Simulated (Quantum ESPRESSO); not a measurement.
# Magnetic state of MnS2 (Hauerite) from several starts, part 2 of 2

Wanted: the moments of MnS2 (Hauerite) and the energy of each order that was tried.

Quantum ESPRESSO 7.5; PBEsol with U = 4 eV on Mn d (ortho-atomic projectors); plane waves with GBRV 1.5 PBEsol potentials, no spin-orbit coupling.

So far, absolute magnetization (μB): step 2 (start 1: ferro ++++) 20.0.

## Step 3: Run 2, typed as antiferro ++−−

Input file pw.in:

```
&CONTROL
  calculation = 'scf'
  prefix = 'pwscf'
  outdir = './tmp'
  pseudo_dir = './pseudo'
  disk_io = 'nowf'
/
&SYSTEM
  ibrav = 0
  celldm(1) = 8
  nat = 12
  ntyp = 3
  ecutwfc = 40
  ecutrho = 280
  nbnd = 70
  occupations = 'smearing'
  smearing = 'fd'
  degauss = 0.00367493
  nspin = 2
  starting_magnetization(1) = 0.3
  starting_magnetization(2) = -0.3
  starting_magnetization(3) = 0
/
&ELECTRONS
  conv_thr = 2.4d-08
  electron_maxstep = 150
  mixing_beta = 0.3
/
ATOMIC_SPECIES
Mn1    54.9380 mn_pbesol_v1.5.uspp.F.UPF
Mn2    54.9380 mn_pbesol_v1.5.uspp.F.UPF
S      32.0600 s_pbesol_v1.4.uspp.F.UPF
CELL_PARAMETERS alat
   1.4402075227304    0.0000000000000    0.0000000000000
   0.0000000000000    1.4402075227304    0.0000000000000
   0.0000000000000    0.0000000000000    1.4402075227304
ATOMIC_POSITIONS crystal
Mn1     0.0000000000    0.0000000000    0.0000000000
Mn1     0.5000000000    0.0000000000    0.5000000000
Mn2     0.5000000000    0.5000000000    0.0000000000
Mn2     0.0000000000    0.5000000000    0.5000000000
S       0.4012000000    0.4012000000    0.4012000000
S       0.0988000000    0.5988000000    0.9012000000
S       0.9012000000    0.0988000000    0.5988000000
S       0.5988000000    0.9012000000    0.0988000000
S       0.5988000000    0.5988000000    0.5988000000
S       0.9012000000    0.4012000000    0.0988000000
S       0.0988000000    0.9012000000    0.4012000000
S       0.4012000000    0.0988000000    0.9012000000
K_POINTS automatic
4 4 4 0 0 0
HUBBARD {ortho-atomic}
U Mn1-3d 4.0000
U Mn2-3d 4.0000
```

Command:

```sh
$ OMP_NUM_THREADS=1 mpirun -n 4 pw.x -nk 4 -in pw.in > pw.out
```

The log of the run:

```text
[banner, memory and clock lines left out]
Program PWSCF v.7.5 starts

     Message from routine setup:
     using ibrav=0 with symmetry is DISCOURAGED, use correct ibrav instead

     bravais-lattice index     =            0
     lattice parameter (alat)  =       8.0000  a.u.
     unit-cell volume          =    1529.4849 (a.u.)^3
     number of atoms/cell      =           12
     number of atomic types    =            3
     number of electrons       =       108.00
     number of Kohn-Sham states=           70
     kinetic-energy cutoff     =      40.0000  Ry
     charge density cutoff     =     280.0000  Ry
     scf convergence threshold =      2.4E-08
     mixing beta               =       0.3000
     number of iterations used =            8  plain     mixing
     Exchange-correlation= SLA  PW   PSX  PSC
                           (   1   4  10   8   0   0   0)
     Hubbard projectors: ortho-atomic
     Hubbard parameters of DFT+U (Dudarev formulation) in eV:
     U(Mn1-3d) =  4.0000
     U(Mn2-3d) =  4.0000

     Internal variables: lda_plus_u =T, lda_plus_u_kind = 0

     Internal variables: orbital_resolved =F, hub_pot_fix =F, apply_U = F

     celldm(1)=   8.000000  celldm(2)=   0.000000  celldm(3)=   0.000000
     celldm(4)=   0.000000  celldm(5)=   0.000000  celldm(6)=   0.000000

     crystal axes: (cart. coord. in units of alat)
               a(1) = (   1.440208   0.000000   0.000000 )
               a(2) = (   0.000000   1.440208   0.000000 )
               a(3) = (   0.000000   0.000000   1.440208 )

     reciprocal axes: (cart. coord. in units 2 pi/alat)
               b(1) = (  0.694344  0.000000  0.000000 )
               b(2) = (  0.000000  0.694344  0.000000 )
               b(3) = (  0.000000  0.000000  0.694344 )

     PseudoPot. # 1 for Mn read from file:
     mn_pbesol_v1.5.uspp.F.UPF
     Pseudo is Ultrasoft + core correction, Zval = 15.0

     PseudoPot. # 2 for Mn read from file:
     mn_pbesol_v1.5.uspp.F.UPF
     Pseudo is Ultrasoft + core correction, Zval = 15.0

     PseudoPot. # 3 for S  read from file:
     s_pbesol_v1.4.uspp.F.UPF
     Pseudo is Ultrasoft + core correction, Zval =  6.0

     atomic species   valence    mass     pseudopotential
     Mn1              15.00    54.93800     Mn( 1.00)
     Mn2              15.00    54.93800     Mn( 1.00)
     S                 6.00    32.06000     S ( 1.00)

     Starting magnetic structure
     atomic species   magnetization
     Mn1             0.300
     Mn2            -0.300
     S               0.000

      4 Sym. Ops., with inversion, found ( 2 have fractional translation)

   Cartesian axes

     site n.     atom                  positions (alat units)
         1        Mn1    tau(   1) = (   0.0000000   0.0000000   0.0000000  )
         2        Mn1    tau(   2) = (   0.7201038   0.0000000   0.7201038  )
         3        Mn2    tau(   3) = (   0.7201038   0.7201038   0.0000000  )
         4        Mn2    tau(   4) = (   0.0000000   0.7201038   0.7201038  )
         5        S      tau(   5) = (   0.5778113   0.5778113   0.5778113  )
         6        S      tau(   6) = (   0.1422925   0.8623963   1.2979150  )
         7        S      tau(   7) = (   1.2979150   0.1422925   0.8623963  )
         8        S      tau(   8) = (   0.8623963   1.2979150   0.1422925  )
         9        S      tau(   9) = (   0.8623963   0.8623963   0.8623963  )
        10        S      tau(  10) = (   1.2979150   0.5778113   0.1422925  )
        11        S      tau(  11) = (   0.1422925   1.2979150   0.5778113  )
        12        S      tau(  12) = (   0.5778113   0.1422925   1.2979150  )

     number of k points=    30  Fermi-Dirac smearing, width (Ry)=  0.0037
                       cart. coord. in units 2pi/alat
        k(    1) = (   0.0000000   0.0000000   0.0000000), wk =   0.0156250
        k(    2) = (   0.0000000   0.0000000   0.1735861), wk =   0.0312500
        k(    3) = (   0.0000000   0.0000000  -0.3471722), wk =   0.0156250
        k(    4) = (   0.0000000   0.1735861   0.1735861), wk =   0.0625000
        k(    5) = (   0.0000000   0.1735861  -0.3471722), wk =   0.0312500
        [... 25 further k-points ...]

     Dense  grid:   121265 G-vectors     FFT dimensions: (  64,  64,  64)

     Smooth grid:    52299 G-vectors     FFT dimensions: (  48,  48,  48)

     Check: negative core charge=   -0.000027
     Generating pointlists ...
     new r_m :   0.2524 (alat units)  2.0191 (a.u.) for type    1
     new r_m :   0.2524 (alat units)  2.0191 (a.u.) for type    2
     new r_m :   0.2033 (alat units)  1.6266 (a.u.) for type    3

     Initial potential from superposition of free atoms

     starting charge     105.9994, renormalised to     108.0000

     STARTING HUBBARD OCCUPATIONS:

     =================== HUBBARD OCCUPATIONS ===================
     ------------------------ ATOM    1 ------------------------
     Tr[ns(  1)] (up, down, total) =   5.00000  0.00000  5.00000
     Atomic magnetic moment for atom   1 =   5.00000
     [... lines left out ...]
     ------------------------ ATOM    2 ------------------------
     Tr[ns(  2)] (up, down, total) =   5.00000  0.00000  5.00000
     Atomic magnetic moment for atom   2 =   5.00000
     [... lines left out ...]
     ------------------------ ATOM    3 ------------------------
     Tr[ns(  3)] (up, down, total) =   0.00000  5.00000  5.00000
     Atomic magnetic moment for atom   3 =  -5.00000
     [... lines left out ...]
     ------------------------ ATOM    4 ------------------------
     Tr[ns(  4)] (up, down, total) =   0.00000  5.00000  5.00000
     Atomic magnetic moment for atom   4 =  -5.00000
     [... lines left out ...]
     Number of occupied Hubbard levels =   20.0000

     Atomic wfc used for Hubbard projectors are orthogonalized

     Starting wfcs are   84 randomized atomic wfcs

     Self-consistent Calculation

     iteration #  1     ecut=    40.00 Ry     beta= 0.30
     Davidson diagonalization with overlap
     ethr =  1.00E-02,  avg # of iterations =  4.7

     =================== HUBBARD OCCUPATIONS ===================
     ------------------------ ATOM    1 ------------------------
     Tr[ns(  1)] (up, down, total) =   4.89237  0.18816  5.08053
     Atomic magnetic moment for atom   1 =   4.70421
     [... lines left out ...]
     ------------------------ ATOM    2 ------------------------
     Tr[ns(  2)] (up, down, total) =   4.89237  0.18816  5.08053
     Atomic magnetic moment for atom   2 =   4.70421
     [... lines left out ...]
     ------------------------ ATOM    3 ------------------------
     Tr[ns(  3)] (up, down, total) =   0.18818  4.89233  5.08051
     Atomic magnetic moment for atom   3 =  -4.70415
     [... lines left out ...]
     ------------------------ ATOM    4 ------------------------
     Tr[ns(  4)] (up, down, total) =   0.18818  4.89233  5.08051
     Atomic magnetic moment for atom   4 =  -4.70415
     [... lines left out ...]
     Number of occupied Hubbard levels =   20.3221

     Threshold (ethr) on eigenvalues was too large:
     Diagonalizing with lowered threshold

     Davidson diagonalization with overlap
     ethr =  9.52E-04,  avg # of iterations =  2.0

     total energy              =   -1036.21471116 Ry
     estimated scf accuracy    <       1.13308279 Ry

     total magnetization       =     0.00 Bohr mag/cell
     absolute magnetization    =    19.16 Bohr mag/cell

     iteration #  2     ecut=    40.00 Ry     beta= 0.30
     Davidson diagonalization with overlap
     ethr =  1.05E-03,  avg # of iterations =  2.3

     total energy              =   -1036.40828557 Ry
     estimated scf accuracy    <       0.11684840 Ry

     total magnetization       =    -0.00 Bohr mag/cell
     absolute magnetization    =    19.18 Bohr mag/cell

     [... further iterations left out ...]

     iteration # 11     ecut=    40.00 Ry     beta= 0.30
     Davidson diagonalization with overlap
     ethr =  1.27E-09,  avg # of iterations =  2.0

     negative rho (up, down):  1.322E-03 1.322E-03

     total energy              =   -1036.44218567 Ry
     estimated scf accuracy    <       0.00000043 Ry

     total magnetization       =    -0.00 Bohr mag/cell
     absolute magnetization    =    19.24 Bohr mag/cell

     iteration # 12     ecut=    40.00 Ry     beta= 0.30
     Davidson diagonalization with overlap
     ethr =  3.95E-10,  avg # of iterations =  3.4

     negative rho (up, down):  1.321E-03 1.321E-03

     Magnetic moment per site  (integrated on atomic sphere of radius R)
     atom   1 (R=0.252)  charge= 13.1454  magn=  4.4086
     atom   2 (R=0.252)  charge= 13.1454  magn=  4.4086
     atom   3 (R=0.252)  charge= 13.1454  magn= -4.4086
     atom   4 (R=0.252)  charge= 13.1454  magn= -4.4086
     atom   5 (R=0.203)  charge=  3.1468  magn= -0.0129
     atom   6 (R=0.203)  charge=  3.1468  magn= -0.0129
     atom   7 (R=0.203)  charge=  3.1468  magn=  0.0129
     atom   8 (R=0.203)  charge=  3.1468  magn=  0.0129
     atom   9 (R=0.203)  charge=  3.1468  magn= -0.0129
     atom  10 (R=0.203)  charge=  3.1468  magn= -0.0129
     atom  11 (R=0.203)  charge=  3.1468  magn=  0.0129
     atom  12 (R=0.203)  charge=  3.1468  magn=  0.0129

     End of self-consistent calculation

     =================== HUBBARD OCCUPATIONS ===================
     ------------------------ ATOM    1 ------------------------
     Tr[ns(  1)] (up, down, total) =   4.96032  0.30524  5.26556
     Atomic magnetic moment for atom   1 =   4.65509
     [... lines left out ...]
     ------------------------ ATOM    2 ------------------------
     Tr[ns(  2)] (up, down, total) =   4.96032  0.30524  5.26556
     Atomic magnetic moment for atom   2 =   4.65509
     [... lines left out ...]
     ------------------------ ATOM    3 ------------------------
     Tr[ns(  3)] (up, down, total) =   0.30524  4.96032  5.26556
     Atomic magnetic moment for atom   3 =  -4.65509
     [... lines left out ...]
     ------------------------ ATOM    4 ------------------------
     Tr[ns(  4)] (up, down, total) =   0.30524  4.96032  5.26556
     Atomic magnetic moment for atom   4 =  -4.65509
     [... lines left out ...]
     Number of occupied Hubbard levels =   21.0622

     [... lines left out ...]
     the Fermi energy is     9.1564 ev

!    total energy              =   -1036.44218582 Ry
     estimated scf accuracy    <          4.4E-09 Ry
     smearing contrib. (-TS)   =      -0.00000040 Ry
     internal energy E=F+TS    =   -1036.44218542 Ry

     The total energy is F=E-TS. E is the sum of the following terms:
     one-electron contribution =    -591.70456613 Ry
     hartree contribution      =     334.42690073 Ry
     xc contribution           =    -172.77169926 Ry
     ewald contribution        =    -606.57718300 Ry
     Hubbard energy            =       0.18436224 Ry

     total magnetization       =     0.00 Bohr mag/cell
     absolute magnetization    =    19.24 Bohr mag/cell

     convergence has been achieved in  12 iterations
```

Run time: 5.9 min. Hardware: 4 MPI ranks of Intel Xeon Platinum 8259CL at 2.50GHz (Skylake/Cascade Lake), shared host; peak memory 1.5 GiB; 23 min of CPU time.

Spin moment in the atom's sphere by atom:

```
atom  spin moment in the atom's sphere (μB)
 Mn1                                   4.41
 Mn2                                   4.41
 Mn3                                  -4.41
 Mn4                                  -4.41
  S5                                  -0.01
  S6                                  -0.01
  S7                                   0.01
  S8                                   0.01
  S9                                  -0.01
 S10                                  -0.01
 S11                                   0.01
 S12                                   0.01
```

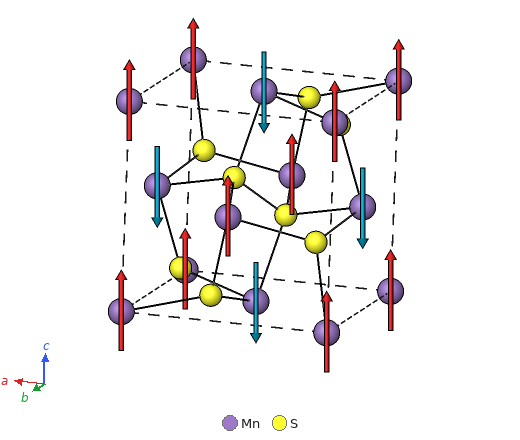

Spin moment in the atom's sphere as arrows, the longest 4.41 μB. Up and down stand for the sign. Arrows give size and sign along the axis of quantisation, drawn up and down the page. The two directions have two colours. Bonds to atoms that aren't drawn are left out. Some periodic images of atoms are drawn too.

Read from the output:

* smearing term TS: 5.45e-6 eV
* magnetization: 0 μB
* absolute magnetization: 19.24 μB
* final state: antiferromagnetic

## Step 4: Run 3 (ferri +++−)

Changes to pw.in since step 3:

```diff
@@ -14,3 +14,3 @@
   ecutrho = 280
-  nbnd = 70
+  nbnd = 74
   occupations = 'smearing'
@@ -39,3 +39,3 @@
 Mn1     0.5000000000    0.0000000000    0.5000000000
-Mn2     0.5000000000    0.5000000000    0.0000000000
+Mn1     0.5000000000    0.5000000000    0.0000000000
 Mn2     0.0000000000    0.5000000000    0.5000000000
```

The log of the run:

```text
     [... lines left out ...]
Program PWSCF v.7.5 starts
     [... lines left out ...]
     number of atoms/cell      =           12
     [... lines left out ...]
     number of electrons       =       108.00
     number of Kohn-Sham states=           74
     kinetic-energy cutoff     =      40.0000  Ry
     charge density cutoff     =     280.0000  Ry
     scf convergence threshold =      2.4E-08
     [... lines left out ...]
      6 Sym. Ops., with inversion, found ( 4 have fractional translation)
     [... lines left out ...]
     number of k points=    14  Fermi-Dirac smearing, width (Ry)=  0.0037
     [... lines left out ...]
     iteration # 12     ecut=    40.00 Ry     beta= 0.30
     [... lines left out ...]
     Magnetic moment per site  (integrated on atomic sphere of radius R)
     atom   1 (R=0.252)  charge= 13.1418  magn=  4.4298
     atom   2 (R=0.252)  charge= 13.1418  magn=  4.4298
     atom   3 (R=0.252)  charge= 13.1418  magn=  4.4298
     atom   4 (R=0.252)  charge= 13.1492  magn= -4.3867
     atom   5 (R=0.203)  charge=  3.1470  magn=  0.0159
     atom   6 (R=0.203)  charge=  3.1470  magn=  0.0159
     atom   7 (R=0.203)  charge=  3.1470  magn=  0.0159
     atom   8 (R=0.203)  charge=  3.1491  magn=  0.0423
     atom   9 (R=0.203)  charge=  3.1470  magn=  0.0159
     atom  10 (R=0.203)  charge=  3.1470  magn=  0.0159
     atom  11 (R=0.203)  charge=  3.1470  magn=  0.0159
     atom  12 (R=0.203)  charge=  3.1491  magn=  0.0423
     [... lines left out ...]
     Tr[ns(  1)] (up, down, total) =   4.96286  0.29020  5.25305
     [... lines left out ...]
     Tr[ns(  2)] (up, down, total) =   4.96286  0.29020  5.25305
     [... lines left out ...]
     Tr[ns(  3)] (up, down, total) =   4.96286  0.29020  5.25305
     [... lines left out ...]
     Tr[ns(  4)] (up, down, total) =   0.32097  4.95773  5.27870
     [... lines left out ...]
     the Fermi energy is     9.1743 ev
!    total energy              =   -1036.43814722 Ry
     estimated scf accuracy    <          4.1E-09 Ry
     smearing contrib. (-TS)   =      -0.00000084 Ry
     [... lines left out ...]
     total magnetization       =    10.00 Bohr mag/cell
     absolute magnetization    =    19.44 Bohr mag/cell
     convergence has been achieved in  12 iterations
```

Run time: 3.4 min. Hardware: 4 MPI ranks; peak memory 1.2 GiB.

Spin moment in the atom's sphere by atom:

```
atom  spin moment in the atom's sphere (μB)
 Mn1                                   4.43
 Mn2                                   4.43
 Mn3                                   4.43
 Mn4                                  -4.39
  S5                                   0.02
  S6                                   0.02
  S7                                   0.02
  S8                                   0.04
  S9                                   0.02
 S10                                   0.02
 S11                                   0.02
 S12                                   0.04
```

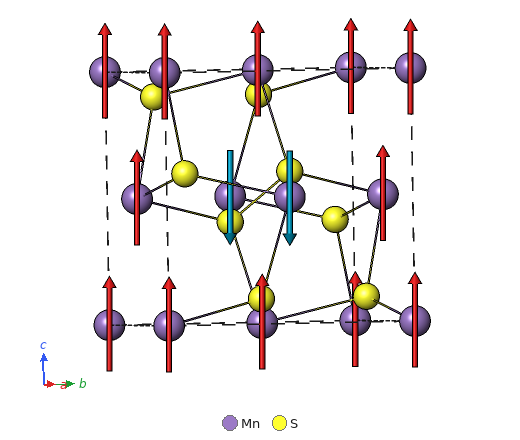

Spin moment in the atom's sphere as arrows, the longest 4.43 μB. Up and down stand for the sign. Arrows give size and sign along the axis of quantisation, drawn up and down the page. The two directions have two colours. Bonds to atoms that aren't drawn are left out. Some periodic images of atoms are drawn too.

Read from the output:

* smearing term TS: 1.14e-5 eV
* magnetization: 10 μB
* absolute magnetization: 19.44 μB
* final state: ferrimagnetic

## Step 5: The states side by side

An order is kept where moments of 0.15 μB or more survive with the typed signs; meshes match where a doubled cell samples the same k points as the first cell.

Ferrimagnetic means that a moment over 0.15 μB on a transition or rare-earth metal, induced ones included, opposes the net moment. Orders:

```
         start        final state  typed order kept  energy over the lowest (meV a seeded atom)  largest site moment (μB)  net moment (μB a cell of the first run)  mesh matched  CPU time (s)
    ferro ++++      ferromagnetic               yes                                       55.02                      4.45                                       20           yes         659.6
antiferro ++--  antiferromagnetic               yes                                           0                     4.409                                        0           yes          1404
    ferri +++-      ferrimagnetic               yes                                       13.74                      4.43                                       10           yes         814.2
```

## Step 6: Occupations of the corrected shells in the lowest state

Occupations of the Hubbard shells:

```
block  type  shell  spin  electrons             occupation numbers
    1   Mn1     3d    up       4.96  0.990 0.991 0.992 0.992 0.995
    1   Mn1     3d  down     0.3052  0.015 0.017 0.031 0.118 0.125
    2   Mn1     3d    up       4.96  0.990 0.991 0.992 0.992 0.995
    2   Mn1     3d  down     0.3052  0.015 0.017 0.031 0.118 0.125
    3   Mn2     3d    up     0.3052  0.015 0.017 0.031 0.118 0.125
    3   Mn2     3d  down       4.96  0.990 0.991 0.992 0.992 0.995
    4   Mn2     3d    up     0.3052  0.015 0.017 0.031 0.118 0.125
    4   Mn2     3d  down       4.96  0.990 0.991 0.992 0.992 0.995
```

## Step 7: Results

```json
{
  "lowest state found": "antiferromagnetic (from antiferro ++--)",
  "largest site moment": "4.41 μB",
  "next state with moments": "ferrimagnetic, 13.7 meV a seeded atom higher"
}
```

In words: This is the lowest of 3 collinear or spinless starts, no proof of the ground state.

[Logs and program files are shortened in this print: banners, set-up blocks, solver, clock and traceback lines can be left out without a mark of their own.]

[Logs are printed without paths, hosts, clocks, repeated set-up lines and the standing remarks that a program may print on its own settings, such as how far it seeks lower states.]

[Hosts, paths, dates, database ids (printed as entryN), source tags and the programs' standing remarks are cut or masked in the printed files.]

[Where a cell is said to come from a database of computed structures, the database is the Materials Project.]
